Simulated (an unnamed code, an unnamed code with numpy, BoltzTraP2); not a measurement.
## BAs: electron mobility, acoustic against temperature, fitted and tested on a withheld row

System: BAs, 1 B and 1 As in the cell, space group F-43m. Cell as run: a = 3.378, b = 3.378, c = 3.378 Å, angles 60.0, 60.0, 60.0°, 2 atoms. From the study “BAs: polar coupling, polarons and model mobilities”.

Method: DFT LDA, scalar-relativistic, plane waves, PAW (unnamed code). Settings shared by all rows: cutoff 420 eV. The relaxation-time mobilities include in-scattering, computed again from the inputs after a first pass without it. Two models stand side by side: the polaron model dresses the carrier and counts polar modes alone, while the relaxation-time model keeps the bare mass and adds acoustic and impurity scattering, so their mobilities need not agree. Hellwarth's formula also reads low where kT is well under the phonon energy, by about 3kT/2ħω. These are closed-form models on parabolic, isotropic bands, good for trends.

Models at n = N_ionised = 1e16 cm^-3; no intervalley or optical deformation scattering.

Results; the value marked ? is withheld:

```csv
temperature (K),"electron mobility, acoustic (cm²/Vs)"
100,21600
150,11700
200,?
300,4150
400,2690
500,1930
700,1160
```

Choose a law, fit it, and give the withheld electron mobility, acoustic (temperature = 200 K).

**Law.** Phonon-limited mobilities often follow a power of the temperature over a limited range, a straight line of ln μ against ln T. Only rows from 200 K up are used. In symbols, ln μ = c0 + c1 ln T, with electron mobility, acoustic in cm²/Vs.

**Fit.** Least squares on 4 rows: the means are 6.11525 for ln T and 7.71243 for ln μ; the sums about the means are Sxx = 0.384441 and Sxy = -0.577982. So c1 = Sxy/Sxx = -1.5034 and c0 = 7.71243 − c1 × 6.11525 = 16.906.

```csv
temperature (K),ln T,ln μ,computed,fit,computed − fit
300,5.7038,8.3309,4150,4150.2,-0.2
400,5.9915,7.8973,2690,2692.9,-2.9
500,6.2146,7.5653,1930,1925.6,4.4
700,6.5511,7.0562,1160,1161.0,-1.0
```

The exponent is c1 = -1.5, so μ goes as T^-1.5 over this range. This recovers the T^(−3/2) law that the deformation-potential formula has built in.

**Prediction.** At temperature = 200 K, ln T = 5.2983, the fit gives ln μ = 8.9405, so the law predicts 7635.3 cm²/Vs. The computed value is 7620 cm²/Vs, 15.3 below the prediction (0.2 % of it). The row lies beyond the fitted rows, so this is an extrapolation.

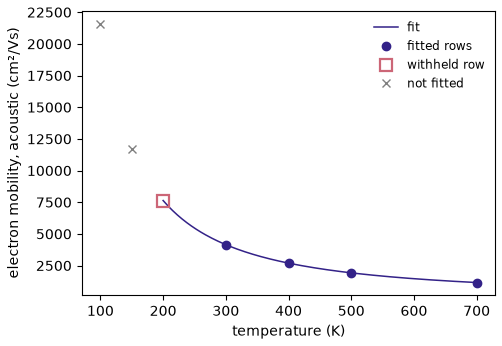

The rows, the fitted law and the withheld row.

Measured cost of this study's runs, whether or not they are used above (BAs, 2 atoms), all on 4 threads of Intel Xeon Platinum 8488C (Sapphire Rapids), shared host:

| program | run | level | k-mesh | cutoff | dense mesh | runs | wall time |
| --- | --- | --- | --- | --- | --- | --- | --- |
| unnamed code | SCF | LDA | 6×6×6 | 420 eV | – | 1 | 0.3 s |
| unnamed code | SCF | LDA | 10×10×10 | 420 eV | – | 2 | 0.45 to 0.55 s each |
| unnamed code | SCF, dense-mesh levels and bands, from a saved state | LDA | 10×10×10 | 420 eV | 24×24×24 | 1 | 2.2 s |
| unnamed code | SCF and states at listed k-points, from a saved state | LDA | 10×10×10 | 420 eV | – | 3 | 0.64 to 1.7 s each |
| BoltzTraP2 | BoltzTraP2 interpolation and integration | LDA | – | – | 24×24×24 | 1 | 8.7 s |
| unnamed code | SCF and states at listed k-points | LDA | 8×8×8 | 420 eV | – | 4 | 0.53 to 1.7 s each |
| unnamed code | SCF | LDA, spin-orbit | 8×8×8 | 420 eV | – | 1 | 1.2 s |
| unnamed code | relaxation of atoms and states at listed k-points | LDA | 8×8×8 | 420 eV | – | 2 | 2 to 2.2 s each |
| unnamed code | DFPT phonons | LDA | 10×10×10 | 420 eV | – | 1 | 10 s |

[Launcher and loader lines and one remark on files are left out of these logs.]

[Logs are printed without paths, hosts, clocks, repeated set-up lines and the standing remarks that a program may print on its own settings, such as how far it seeks lower states.]

[Hosts, paths, dates, database ids (printed as entryN), source tags and the programs' standing remarks are cut or masked in the printed files.]
